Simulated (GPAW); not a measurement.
## BeS (F-43m): refractive index against wavelength

The refractive index of BeS (F-43m) below the direct gap (5.49 eV on the mesh) is read from one computed spectrum, n = √(Re ε).

Cell: a, b, c = 3.429, 3.429, 3.429 Å (primitive vectors), 2 atoms.

Method: GPAW 26.7.0, LDA, RPA, k-mesh 14×14×14, local fields up to 50 eV, Lorentzian half width 0.1 eV.

Launch of the response step: `OMP_NUM_THREADS=1 python df.py`. The run took 23 s, its band step included, on 1 thread of Arm Neoverse V1, on a shared host.

```tsv
wavelength (nm)	photon energy E (eV)	n
850	1.459	2.2981
700	1.771	2.3160
633	1.959	2.3289
532	2.331	2.3595
450	2.755	2.4043
405	3.061	2.4445
365	3.397	?
```

In the single-oscillator model n² − 1 = E₀E_d/(E₀² − E²), so 1/(n² − 1) = E₀/E_d − E²/(E₀E_d) is linear in E².

Working, on the rows shown:

| x = E² (eV²) | y = 1/(n² − 1) |
| --- | --- |
| 2.12762 | 0.233576 |
| 3.13716 | 0.229155 |
| 3.83641 | 0.226051 |
| 5.43137 | 0.218951 |
| 7.59115 | 0.209176 |
| 9.37179 | 0.200982 |

Means: x̄ = 5.2493, ȳ = 0.21965. Σ(x − x̄)(y − ȳ) = -0.1742, Σ(x − x̄)² = 38.71. Slope = -0.1742 / 38.71 = -0.0045; intercept = ȳ − slope · x̄ = 0.24327. Turned back into n, the line misses the rows shown by at most 0.00059.

Question: What does the fit predict for the withheld row, and how well does it do?

Answer: At x = 11.538 the line gives y = 0.19135, that is 2.4952. The run gave 2.4980, so the extrapolation is off by 0.0028, 1.4 % of the range in the table.

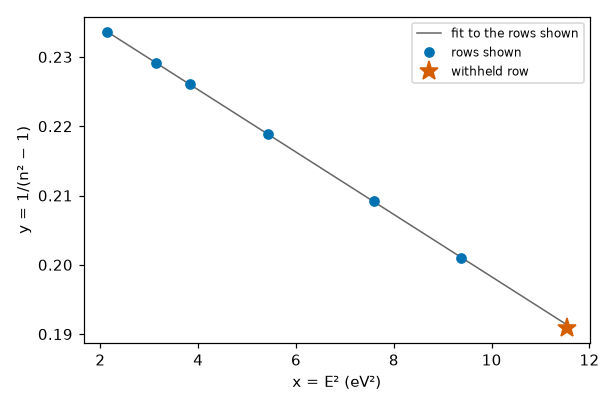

Refitted with all rows, the slope is -0.004538 and the intercept 0.24343. These give E₀ = √(intercept/−slope) = 7.32 eV and E_d = E₀/intercept = 30.1 eV; E₀ is 1.3 times the direct gap. The electronic limit at long wavelengths, without lattice vibrations, is n = √(1 + 1/intercept) = 2.260. The cell comes from an older database entry, whose edges can be off by a per cent or so. Excitons are left out; LDA gaps are as a rule too small. The values come from a sum over the points of one k-mesh and carry its error, which grows as the direct gap shrinks. The local-field cutoff holds few shells of reciprocal vectors for this small cell, so ε∞ can read a few per cent high.

[Logs are printed without paths, hosts, clocks, repeated set-up lines and the standing remarks that a program may print on its own settings, such as how far it seeks lower states.]
